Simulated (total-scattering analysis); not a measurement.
# Structure factor of glassy 86SiO₂–5BaO–4Er₂O₃–5Al₂O₃ (mol %)

500 atoms of glassy 86SiO₂–5BaO–4Er₂O₃–5Al₂O₃ (mol %) at 300 K were simulated by classical molecular dynamics, Morse and Coulomb pair potential with partial charges (Pedone, Malavasi, Menziani, Cormack and Segre, J. Phys. Chem. B 110, 11780 (2006)). The density is 3.03 g/cm³. All curves are averages over 8.4 ps. How it was made: 500 atoms placed at random at 2.81 g/cm³, melted at 3500 K for 8 ps, cooled at 25 K/ps. So fast a quench leaves no time for crystals.

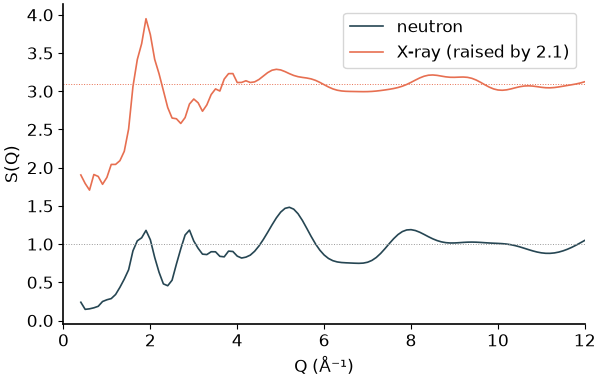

The X-ray curve is highest at Q = 1.91 Å⁻¹ (S ≈ 1.9), the neutron curve at 5.19 Å⁻¹ (S ≈ 1.5). The two differ because they weigh the pairs of atoms differently: Er–Si counts for 9 % with X-rays (at Q = 0, by the numbers of electrons) and 2 % with neutrons, O–O for 19 % and 51 %. A peak at 1.91 Å⁻¹, the first clear one of the X-ray curve, means a repeat length of 2π/1.91 = 3.29 Å. S(Q) may fall below zero in this (Faber–Ziman) form, because a smooth part from the difference between the atoms, ⟨f²⟩ − ⟨f⟩², is taken off first.

| pair (the largest shares) | share for X-rays at Q = 0 (%) | share for neutrons (%) |
| --- | --- | --- |
| O–O | 18.8 | 50.8 |
| Si–O | 27.9 | 30.8 |
| Er–O | 11.8 | 5.0 |
| Si–Si | 10.3 | 4.7 |
| Er–Si | 8.7 | 1.5 |
| Ba–O | 6.5 | 2.2 |

The run (LAMMPS, dynamics of 56123 steps in all, Ba4Er6Al8Si69O163, 500 atoms) took 2.4 min on 1 thread of Intel Xeon Platinum 8488C (Sapphire Rapids), shared host.
